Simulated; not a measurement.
# Which phonons of Lu the electrons damp

Lu (space group P6₃/mmc, No. 194); a = 3.505 Å and c = 5.463 Å. Computed with PBE: phonons by linear response on 6 × 6 × 3 wavevectors and couplings interpolated to a 36 × 36 × 20 mesh, at the computed lattice constants. The area of each dot shows the half width of that phonon.

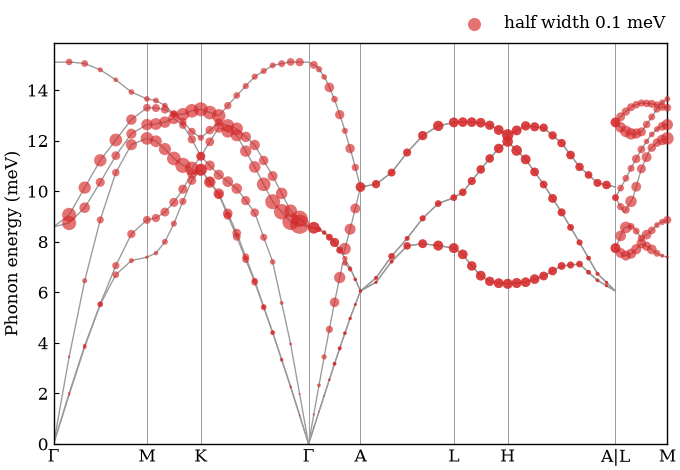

Phonons decay into electron–hole pairs, which gives them a width. The largest half width on these lines is 0.22 meV, for a phonon of 8.7 meV between Γ and K, about 8 % of the way from Γ. Dots stand at the 67 wavevectors for which widths are at hand; bare stretches of the lines say nothing on damping. Summed over the whole zone the coupling constant is λ = 0.52.

Run time: 5.6 min on 1 × NVIDIA GB200 (shared by up to 2 runs) with 16 threads of Arm Neoverse V2, shared host (DFPT phonons and electron-phonon coupling, PBE, Lu, 2 atoms, k-mesh 18×18×9, cutoff 420 eV, q-mesh 6×6×3, dense mesh 36×36×20).
